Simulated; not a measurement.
## Sb_Zn (−1) in a 72-atom cell of ZnO (P6_3mc)

Wanted: the geometry of Sb_Zn at charge −1 in ZnO (P6_3mc), and the states that it brings. We take a cell of 72 host atoms with 1 Zn taken out and 1 Sb put in.

Main program and level: unnamed code; plane-wave PAW DFT, r2SCAN; relaxation and single points of a defect supercell at fixed charge in a uniform background.

## 1. Starting point

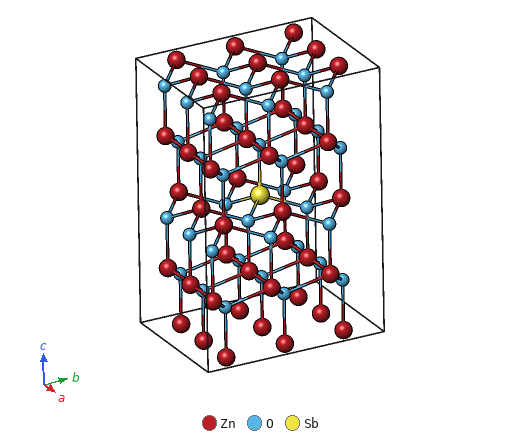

Start, viewed slightly off an axis; zinc red, oxygen blue, antimony yellow. Some periodic images of atoms are drawn too.

The cell holds 72 atoms: 35 Zn, 36 O and 1 Sb. Its edges and angles: a = 9.705 Å, b = 9.705 Å, c = 10.424 Å, α = 90.0°, β = 90.0°, γ = 120.0°. It derives from ZnO (space group P6_3mc). Nearest the centre at fractional (0.444, 0.556, 0.500): Sb38 at 0.00 Å, O11 at 1.97 Å, O43 at 1.97 Å, O35 at 1.97 Å, O40 at 1.98 Å, Zn9 at 3.21 Å, Zn41 at 3.21 Å, Zn13 at 3.21 Å. The cell carries charge −1.

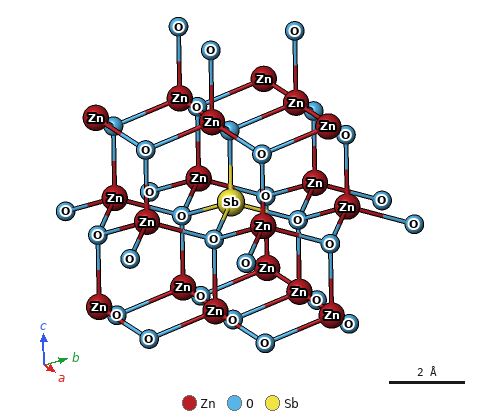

The atoms within 5 Å of the centre.

Structure file:

```xyz
72
Lattice="9.7047 0.0000 0.0000 -4.8523 8.4045 0.0000 0.0000 0.0000 10.4244" Properties=species:S:1:pos:R:3 pbc="T T T"
Zn    1.6174    0.9338    2.6083
Zn    0.0000    1.8677    0.0022
O     1.6174    0.9338    4.5862
O     0.0000    1.8677    1.9801
Zn    1.6174    0.9338    7.8205
Zn    0.0000    1.8677    5.2144
O     1.6174    0.9338    9.7984
O     0.0000    1.8677    7.1923
Zn    0.0000    3.7353    2.6083
Zn   -1.6174    4.6692    0.0022
O     0.0000    3.7353    4.5862
O    -1.6174    4.6692    1.9801
Zn    0.0000    3.7353    7.8205
Zn   -1.6174    4.6692    5.2144
O     0.0000    3.7353    9.7984
O    -1.6174    4.6692    7.1923
Zn   -1.6174    6.5368    2.6083
Zn   -3.2349    7.4707    0.0022
O    -1.6174    6.5368    4.5862
O    -3.2349    7.4707    1.9801
Zn   -1.6174    6.5368    7.8205
Zn   -3.2349    7.4707    5.2144
O    -1.6174    6.5368    9.7984
O    -3.2349    7.4707    7.1923
Zn    4.8523    0.9338    2.6083
Zn    3.2349    1.8677    0.0022
O     4.8523    0.9338    4.5862
O     3.2349    1.8677    1.9801
Zn    4.8523    0.9338    7.8205
Zn    3.2349    1.8677    5.2144
O     4.8523    0.9338    9.7984
O     3.2349    1.8677    7.1923
Zn    3.2349    3.7353    2.6083
Zn    1.6174    4.6692    0.0022
O     3.2349    3.7353    4.5862
O     1.6174    4.6692    1.9801
Zn    3.2349    3.7353    7.8205
Sb    1.6174    4.6692    5.2144
O     3.2349    3.7353    9.7984
O     1.6174    4.6692    7.1923
Zn    1.6174    6.5368    2.6083
Zn    0.0000    7.4707    0.0022
O     1.6174    6.5368    4.5862
O     0.0000    7.4707    1.9801
Zn    1.6174    6.5368    7.8205
Zn    0.0000    7.4707    5.2144
O     1.6174    6.5368    9.7984
O     0.0000    7.4707    7.1923
Zn    8.0872    0.9338    2.6083
Zn    6.4698    1.8677    0.0022
O     8.0872    0.9338    4.5862
O     6.4698    1.8677    1.9801
Zn    8.0872    0.9338    7.8205
Zn    6.4698    1.8677    5.2144
O     8.0872    0.9338    9.7984
O     6.4698    1.8677    7.1923
Zn    6.4698    3.7353    2.6083
Zn    4.8523    4.6692    0.0022
O     6.4698    3.7353    4.5862
O     4.8523    4.6692    1.9801
Zn    6.4698    3.7353    7.8205
Zn    4.8523    4.6692    5.2144
O     6.4698    3.7353    9.7984
O     4.8523    4.6692    7.1923
Zn    4.8523    6.5368    2.6083
Zn    3.2349    7.4707    0.0022
O     4.8523    6.5368    4.5862
O     3.2349    7.4707    1.9801
Zn    4.8523    6.5368    7.8205
Zn    3.2349    7.4707    5.2144
O     4.8523    6.5368    9.7984
O     3.2349    7.4707    7.1923
```

Known beforehand: the electronic dielectric constant, (5.30, 5.30, 5.34), and the static one, (10.07, 10.07, 10.93), from a response run on this crystal (DFPT, PBEsol) at that run's own cell.

The cell's shortest repeat is 9.7 Å.

## 2. Geometry, r2SCAN

Each atom starts 0.05 Å or so off its site in a random direction: a symmetric start keeps its symmetry, and would miss off-centre moves and Jahn–Teller distortions. Forces are taken at one point at (¼, ¼, ¼). The cell holds 1 electron more than the neutral one, with a uniform background that keeps it neutral on the whole.

Input file qm1.relax/input.yaml:

```yaml
crystal:
  lattice:
    - [3.23489549, 0.0, 0.0]
    - [-1.61744775, 2.80150168, 0.0]
    - [0.0, 0.0, 5.2122085]
  atoms:
    - { symbol: Zn, position: [0.66666667, 0.33333333, 0.50041752] }
    - { symbol: Zn, position: [0.33333333, 0.66666667, 0.00041752] }
    - { symbol: O, position: [0.66666667, 0.33333333, 0.87989248] }
    - { symbol: O, position: [0.33333333, 0.66666667, 0.37989248] }
  supercell: [3, 3, 2]
  defects: [{ substitution: { at: 37, symbol: Sb } }]
total_charge: -1
basis:
  ecutwfc: 500
  xc_grid: 2
hamiltonian:
  xc: r2scan
  pseudopotentials: { kind: paw, paw: { folder: soft_1 } }
kpoints:
  mp_grid: { grid: [1, 1, 1], shift: [0.25, 0.25, 0.25] }
scf:
  occupations: { method: fixed }
  max_iter: 100
output:
  forces: true
  charged_corrections: { epsilon: [5.3, 5.3, 5.34], static_epsilon: [10.07, 10.07, 10.93] }
relax:
  f_tol: 0.02
  max_steps: 80
  random_displacement: { amplitude: 0.05, seed: 5815 }
checkpoint:
  write: "../qm1.relax.run"
  compress: false
  write_wavefunctions: true
  write_every: 100000
```

On the command line:

```
> dft run input.yaml --threads 4 --pin off --max-ram 15073MiB --backend cpu --events-out ev --progress --plain --runs-dir out
```

Numbers of over 12 decimals in the logs are rounded to 6 here.

Log:

```text
[... repeated set-up lines and file paths are left out, and long positions are rounded to six places ...]
Engine: dft, aarch64-unknown-linux-gnu
Pseudopotentials: kind: paw
Pseudopotential: Zn, paw, valence charge 12, recommended cutoff 500 eV (meta_gga), soft_1/Zn.paw
Pseudopotential: O, paw, valence charge 6, recommended cutoff 500 eV (meta_gga), soft_1/O.paw
Pseudopotential: Sb, paw, valence charge 15, recommended cutoff 500 eV (meta_gga), soft_1/Sb.paw
Functional definition: r2SCAN
  parameter k0 = 0.174
  parameter k1 = 0.065
  parameter a1 = 4.9479
  exchange = r2scan_x(k0 = k0, k1 = k1, a1 = a1)
  correlation = r2scan_c
Crystal: 72 atoms, lattice volume = 850.248 Å³
Basis set: ecut = 500 eV, 21561 PW (Γ), exchange–correlation on 144×144×160 points (8 copies of the dense FFT grid, shifted against one another)
Bands: 398, of which v1, the nominal top of the filled ones, is band 326 counted from 1 (325 counted from 0)
Symmetry: 1 space group operations
k-points: 1
Non-local potential: Zn, projectors of the file, l = 0: 2, l = 1: 2, l = 2: 3, l = 3: 1
Non-local potential: O, projectors of the file, l = 0: 2, l = 1: 2, l = 2: 1
Non-local potential: Sb, projectors of the file, l = 0: 2, l = 1: 2, l = 2: 2, l = 3: 1
PAW form: soft (Blöchl's): semilocal exchange-correlation on the pseudo side does not see the compensation charge
PAW frozen core: Zn, regenerated for the run's functional (the file was generated under x = pbe(κ = 0.804, μ = 0.219515), c = pbe(β = 0.066725))
PAW frozen core: O, regenerated for the run's functional (the file was generated under x = pbe(κ = 0.804, μ = 0.219515), c = pbe(β = 0.066725))
PAW frozen core: Sb, regenerated for the run's functional (the file was generated under x = pbe(κ = 0.804, μ = 0.219515), c = pbe(β = 0.066725))
PAW one-centre angular grid: Zn, 590 points (default); XC on 160 Gauss nodes
PAW one-centre angular grid: O, 302 points (default); XC on 160 Gauss nodes
PAW one-centre angular grid: Sb, 590 points (default); XC on 160 Gauss nodes
Initial density: superposition of atomic densities (chi_scale 0.1, normalization cell, long waves kept (reshape's long-wave potential 0.14 eV rms))
Initial wavefunctions: pseudopotential atomic-orbital guess
Functional: x = r2scan, c = r2scan; τ floored in thin density (d = 2e-4 eV/Å³)
SCF iter   1: F=—  HF=-143390.902274 eV  |F-HF|=—  |Δ(HF+E_count)|=         —  Δρ=1.15e-1  dr2=6.47e1  dr2_τ=1.68e0  ethr=3.10e-3  ⟨swp⟩=5.0  Hψ=1449  notcnv=0  defer=70
preconditioner: auto → Resta (q_TF=auto, 2.610 Å⁻¹)  ε∞=5.6  [insulator: Δε(μ)=0.394 eV  Ē_g=15.130 eV  n_scr=242 (ndim 8)  ℏωp=32.5 eV  f_vac=0.000  ε∞_Penn≈5.6]
SCF iter   2: F=—  HF=-143376.229418 eV  |F-HF|=—  |Δ(HF+E_count)|=    1.47e1  Δρ=2.88e-2  dr2=6.58e0  dr2_τ=3.09e-1  ethr=3.10e-3  ⟨swp⟩=3.0  Hψ=726  notcnv=0  defer=70
SCF iter   3: F=—  HF=-143375.458540 eV  |F-HF|=—  |Δ(HF+E_count)|=   7.71e-1  Δρ=2.04e-2  dr2=2.95e0  dr2_τ=7.06e-2  ethr=1.01e-3  ⟨swp⟩=2.0  Hψ=757  notcnv=0  defer=70
SCF iter   4: F=—  HF=-143375.395584 eV  |F-HF|=—  |Δ(HF+E_count)|=   6.30e-2  Δρ=7.72e-3  dr2=2.48e-1  dr2_τ=9.63e-3  ethr=4.53e-4  ⟨swp⟩=3.0  Hψ=619  notcnv=0  defer=70
SCF iter   5: F=—  HF=-143375.579548 eV  |F-HF|=—  |Δ(HF+E_count)|=   1.84e-1  Δρ=3.75e-3  dr2=9.73e-2  dr2_τ=7.30e-3  ethr=3.80e-5  ⟨swp⟩=3.0  Hψ=760  notcnv=0  defer=70
SCF iter   6: F=—  HF=-143375.552850 eV  |F-HF|=—  |Δ(HF+E_count)|=   2.67e-2  Δρ=1.27e-3  dr2=7.05e-3  dr2_τ=1.39e-4  ethr=1.49e-5  ⟨swp⟩=3.0  Hψ=655  notcnv=0  defer=70
SCF iter   7: F=—  HF=-143375.557267 eV  |F-HF|=—  |Δ(HF+E_count)|=   4.42e-3  Δρ=3.93e-4  dr2=8.33e-4  dr2_τ=5.40e-5  ethr=1.08e-6  ⟨swp⟩=2.0  Hψ=659  notcnv=0  defer=70
SCF iter   8: F=—  HF=-143375.557556 eV  |F-HF|=—  |Δ(HF+E_count)|=   2.90e-4  Δρ=2.52e-4  dr2=3.03e-4  dr2_τ=1.93e-5  ethr=1.28e-7  ⟨swp⟩=2.0  Hψ=648  notcnv=0  defer=70
SCF iter   9: F=—  HF=-143375.557443 eV  |F-HF|=—  |Δ(HF+E_count)|=   1.14e-4  Δρ=7.20e-5  dr2=3.13e-5  dr2_τ=2.57e-6  ethr=4.65e-8  ⟨swp⟩=2.0  Hψ=616  notcnv=0  defer=70
SCF iter  10: F=-143375.557440 eV  HF=-143375.557443 eV  |F-HF|=2.57e-6  |Δ(HF+E_count)|=   4.45e-8  Δρ=3.19e-5  dr2=6.92e-6  dr2_τ=5.24e-7  ethr=1.53e-9  ⟨swp⟩=4.0  Hψ=1375  notcnv=0
SCF 1 converged in 10 iterations: F = -143375.557440 eV  dr2 = 6.92e-6
  greatest PAW one-centre occupation: 0.996 electrons in one spin orbital (limit 2), on the Sb atom at site 37 (counted from 0), in its partial waves of l = 2
relax step   1: F+E_penalty+E_count = -143375.55744035 eV  Δ(F+E_penalty+E_count) = +0.000e0 eV  max|allowed force component| = 3.011e0 eV/Å  Δτ_max = 0.0000 Å  (10 SCF iters, dr2 threshold 1.00e-5 eV, accepted)
[... the SCF cycles and remarks between the steps are left out from here to the last step ...]
relax step   2: F+E_penalty+E_count = -143377.22014725 eV  Δ(F+E_penalty+E_count) = -1.663e0 eV  max|allowed force component| = 1.458e0 eV/Å  Δτ_max = 0.1149 Å  (7 SCF iters, dr2 threshold 1.00e-4 eV, accepted)
relax step   3: F+E_penalty+E_count = -143377.93764884 eV  Δ(F+E_penalty+E_count) = -7.175e-1 eV  max|allowed force component| = 2.777e-1 eV/Å  Δτ_max = 0.1645 Å  (7 SCF iters, dr2 threshold 1.00e-4 eV, accepted)
relax step   4: F+E_penalty+E_count = -143378.04949413 eV  Δ(F+E_penalty+E_count) = -1.118e-1 eV  max|allowed force component| = 2.127e-1 eV/Å  Δτ_max = 0.2000 Å  (8 SCF iters, dr2 threshold 4.82e-6 eV, accepted)
relax step   5: F+E_penalty+E_count = -143378.07527965 eV  Δ(F+E_penalty+E_count) = -2.579e-2 eV  max|allowed force component| = 2.704e-1 eV/Å  Δτ_max = 0.1210 Å  (8 SCF iters, dr2 threshold 2.83e-6 eV, accepted)
relax step   6: F+E_penalty+E_count = -143378.06405795 eV  Δ(F+E_penalty+E_count) = +1.122e-2 eV  max|allowed force component| = 7.374e-1 eV/Å  Δτ_max = 0.2000 Å  (7 SCF iters, dr2 threshold 4.29e-5 eV, rejected (line search))
relax step   7: F+E_penalty+E_count = -143378.11128882 eV  Δ(F+E_penalty+E_count) = -3.601e-2 eV  max|allowed force component| = 1.716e-1 eV/Å  Δτ_max = 0.0975 Å  (9 SCF iters, accepted)
relax step   8: F+E_penalty+E_count = -143378.12795714 eV  Δ(F+E_penalty+E_count) = -1.667e-2 eV  max|allowed force component| = 1.186e-1 eV/Å  Δτ_max = 0.1000 Å  (7 SCF iters, dr2 threshold 1.19e-5 eV, accepted)
relax step   9: F+E_penalty+E_count = -143378.14140003 eV  Δ(F+E_penalty+E_count) = -1.344e-2 eV  max|allowed force component| = 1.325e-1 eV/Å  Δτ_max = 0.1463 Å  (7 SCF iters, dr2 threshold 5.67e-6 eV, accepted)
relax step  10: F+E_penalty+E_count = -143378.14983176 eV  Δ(F+E_penalty+E_count) = -8.432e-3 eV  max|allowed force component| = 7.809e-2 eV/Å  Δτ_max = 0.0408 Å  (6 SCF iters, dr2 threshold 8.39e-6 eV, accepted)
relax step  11: F+E_penalty+E_count = -143378.15076948 eV  Δ(F+E_penalty+E_count) = -9.377e-4 eV  max|allowed force component| = 1.069e-1 eV/Å  Δτ_max = 0.0489 Å  (7 SCF iters, dr2 threshold 2.12e-6 eV, accepted)
relax step  12: F+E_penalty+E_count = -143378.15339061 eV  Δ(F+E_penalty+E_count) = -2.621e-3 eV  max|allowed force component| = 8.635e-2 eV/Å  Δτ_max = 0.0229 Å  (5 SCF iters, dr2 threshold 3.97e-6 eV, accepted)
relax step  13: F+E_penalty+E_count = -143378.15414376 eV  Δ(F+E_penalty+E_count) = -7.532e-4 eV  max|allowed force component| = 2.263e-2 eV/Å  Δτ_max = 0.0082 Å  (5 SCF iters, dr2 threshold 4.86e-6 eV, accepted)
SCF iter   1: F=—  HF=-143378.153349 eV  |F-HF|=—  |Δ(HF+E_count)|=         —  Δρ=2.16e-4  dr2=1.84e-4  dr2_τ=1.60e-3  ethr=2.80e-7  ⟨swp⟩=5.0  Hψ=904  notcnv=0  defer=70
SCF iter   2: F=—  HF=-143378.153614 eV  |F-HF|=—  |Δ(HF+E_count)|=   2.65e-4  Δρ=1.09e-4  dr2=3.96e-5  dr2_τ=2.28e-6  ethr=2.83e-8  ⟨swp⟩=2.0  Hψ=761  notcnv=0  defer=70
SCF iter   3: F=—  HF=-143378.154308 eV  |F-HF|=—  |Δ(HF+E_count)|=   6.94e-4  Δρ=3.65e-5  dr2=7.90e-6  dr2_τ=1.02e-6  ethr=6.07e-9  ⟨swp⟩=2.0  Hψ=657  notcnv=0  defer=67
SCF iter   4: F=—  HF=-143378.154308 eV  |F-HF|=—  |Δ(HF+E_count)|=   1.20e-7  Δρ=9.94e-6  dr2=6.17e-7  dr2_τ=7.79e-8  ethr=1.21e-9  ⟨swp⟩=2.0  Hψ=655  notcnv=0  defer=67
SCF iter   5: F=—  HF=-143378.154308 eV  |F-HF|=—  |Δ(HF+E_count)|=   2.36e-7  Δρ=3.60e-6  dr2=1.21e-7  dr2_τ=3.89e-9  ethr=1.53e-11  ⟨swp⟩=5.0  Hψ=1376  notcnv=0
SCF iter   6: F=-143378.154308 eV  HF=-143378.154308 eV  |F-HF|=5.07e-8  |Δ(HF+E_count)|=   2.84e-8  Δρ=2.76e-6  dr2=3.93e-8  dr2_τ=1.89e-9  ethr=1.53e-11  ⟨swp⟩=4.0  Hψ=1375  notcnv=0
SCF 14 converged in 6 iterations: F = -143378.154308 eV  dr2 = 3.93e-8
relax step  14: F+E_penalty+E_count = -143378.15430820 eV  Δ(F+E_penalty+E_count) = -1.644e-4 eV  max|allowed force component| = 3.250e-3 eV/Å  Δτ_max = 0.0035 Å  (6 SCF iters, accepted)
NSCF: frozen V_eff on 1 k-points
the band table was solved once a step of the walk had ended and its energy, with any forces and stress, was formed, with the checks that follow a solve (1538 applications of the Hamiltonian). They found nothing against the state; [...]
iter 1 solved again at ethr=6.05e-12 eV; its pass at ethr=3.10e-3 eV (dr2=3.94e-8 eV) is discarded
SCF iter   1: F=—  HF=-143378.154308 eV  |F-HF|=—  |Δ(HF+E_count)|=         —  Δρ=2.76e-6  dr2=3.93e-8  dr2_τ=1.89e-9  ethr=6.05e-12  ⟨swp⟩=2.0  Hψ=1409  notcnv=0
SCF iter   2: F=-143378.154308 eV  HF=-143378.154308 eV  |F-HF|=3.58e-9  |Δ(HF+E_count)|=   1.44e-8  Δρ=7.46e-7  dr2=5.77e-9  dr2_τ=4.39e-10  ethr=6.02e-12  ⟨swp⟩=4.0  Hψ=1058  notcnv=0
SCF 15 converged in 2 iterations: F = -143378.154308 eV  dr2 = 5.77e-9
NSCF: frozen V_eff on 1 k-points
the band table was solved once a step of the walk had ended and its energy, with any forces and stress, was formed, with the checks that follow a solve (1134 applications of the Hamiltonian). They found nothing against the state; [...]
SCF converged after 2 iterations
Free energy (F): -143378.154308 eV
Harris-Foulkes:  -143378.154308 eV  (|F-HF|=3.58e-9)
Internal energy: -143378.154308 eV  (E = F + TS)
E sigma→0 (E₀):  -143378.154308 eV
Fermi energy:    9.738488 eV
--- Per-component energies (eV) ---
  E_band       = 777.326869
  E_kinetic    = 11387.176060
  E_local      = -79344.326599  (includes V_loc(G=0)·N_el)
  E_nonlocal   = 31372.304037
  E_hartree    = 29989.137316
  E_xc         = -5083.025693
  E_vxc        = -5554.494579  (∫ρ·V_xc dr)
  E_paw        = -77651.162400  (= ΣΔE_a)
  E_vpaw       = -17388.944368  (= ΣTr[D̂ρ^β])
  E_aug_tail   = 0.011686  (compensation charges beyond the density's cutoff)
  E_vtau       = 327.327430  (kinetic-family band-sum trace: ∫τ·v_τ [+ j·A + Jᵃ·Aᵃ] dr)
  E_ewald      = -54041.233302
  E_core_change = -7.035414  (= ΣΔE_core)
  E_smearing   = -0.000000  (= −TS)
  E_closure    = 0.000000  (closes the sum)
  E_deformation_potential = -14.385790  (in the stress; not in F)
  Σ components = -143378.154308   (vs F -143378.154308, Δ=0.00e0)
--- Forces (eV/Å), atoms counted from 1 ---
  atom   1  Zn    -0.00137370     0.00044771     0.00019520
  atom   2  Zn     0.00035951    -0.00015401     0.00041661
  [... 6 atoms left out ...]
  atom   9  Zn    -0.00097802    -0.00171718     0.00049323
  [... 1 atom left out ...]
  atom  11  O     -0.00100378     0.00301999    -0.00079340
  [... 1 atom left out ...]
  atom  13  Zn     0.00090851     0.00100271     0.00047562
  [... 19 atoms left out ...]
  atom  33  Zn    -0.00042955     0.00046028    -0.00305245
  [... 1 atom left out ...]
  atom  35  O     -0.00268624     0.00215927     0.00159173
  [... 2 atoms left out ...]
  atom  38  Sb     0.00200202    -0.00263045     0.00312667
  [... 1 atom left out ...]
  atom  40  O      0.00044551     0.00039029     0.00113287
  atom  41  Zn     0.00116595     0.00086730    -0.00010373
  [... 1 atom left out ...]
  atom  43  O     -0.00251879     0.00047605    -0.00097471
  [... 1 atom left out ...]
  atom  45  Zn    -0.00062417    -0.00093706     0.00032429
  [... 27 atoms left out ...]
  max |Σ_I F_I| component: 1.27e-2 eV/Å
--- Charged-cell corrections in eV (Makov–Payne, q = -1.000 e, ε = [10.070, 10.070, 10.930]) ---
  F (periodic)     = -143378.154308  (uncorrected; the corrections below are reported, never added to it)
  E_corr1          = +0.209311  (monopole, q²α_M/2ε̄L, of the cell on which ε is isotropic)
  F Makov-Payne    = -143377.944997  (F + E_corr1; no measured alignment; for a localised charge, not one spread in a band: unchecked)
  no potential alignment in this run, which stands beside a crystal: run the host's input off dft write-host-input, and read the two finished runs by dft place-levels (neither reads a slab, a wire or a sheet, whose cell leaves a vacuum)
--- Band table (eV) ---
  k-point 0: bands = ["-22.2848", "-22.2454", "-22.1986", "-22.1695", [... 390 left out ...] "17.7926", "17.9185", "17.9757", "18.0306"]
--- Relaxed structure (14 steps of the walk, 13 accepted, 0 SCFs on fresh bases) ---
  F+E_penalty+E_count = -143378.15430820 eV   max|allowed force component| = 3.250e-3 eV/Å
  atoms:
    - { symbol: Zn, position: [0.221032, 0.108737, 0.250401] }
    - { symbol: Zn, position: [0.107009, 0.214757, 0.001352] }
    [... 6 atoms left out ...]
    - { symbol: Zn, position: [0.222473, 0.444602, 0.232881] }
    [... 1 atom left out ...]
    - { symbol: O, position: [0.231862, 0.452226, 0.427699] }
    [... 1 atom left out ...]
    - { symbol: Zn, position: [0.211113, 0.438518, 0.763790] }
    [... 19 atoms left out ...]
    - { symbol: Zn, position: [0.555650, 0.443666, 0.228611] }
    [... 1 atom left out ...]
    - { symbol: O, position: [0.557572, 0.443167, 0.423387] }
    [... 2 atoms left out ...]
    - { symbol: Sb, position: [0.450820, 0.550400, 0.516544] }
    [... 1 atom left out ...]
    - { symbol: O, position: [0.442316, 0.554951, 0.765773] }
    - { symbol: Zn, position: [0.554581, 0.776276, 0.231315] }
    [... 1 atom left out ...]
    - { symbol: O, position: [0.548582, 0.767649, 0.426294] }
    [... 1 atom left out ...]
    - { symbol: Zn, position: [0.560501, 0.786493, 0.763545] }
    [... 27 atoms left out ...]
```

The job ended after 6.5 min (4 threads of Arm Neoverse V2, shared host; peak memory 2.9 GiB; 25 min of CPU time).

(Continued in part 2 of 2.)

[Logs are printed without paths, hosts, clocks, repeated set-up lines and the standing remarks that a program may print on its own settings, such as how far it seeks lower states.]

[Hosts, paths, dates, database ids (printed as entryN), source tags and the programs' standing remarks are cut or masked in the printed files.]

[A defect's name tells the site on which it was built; relaxed atoms can leave that site.]

[For some hosts the program warned that the k-mesh of the response run may be too coarse for force constants and the static dielectric constant; such warnings are not shown here.]
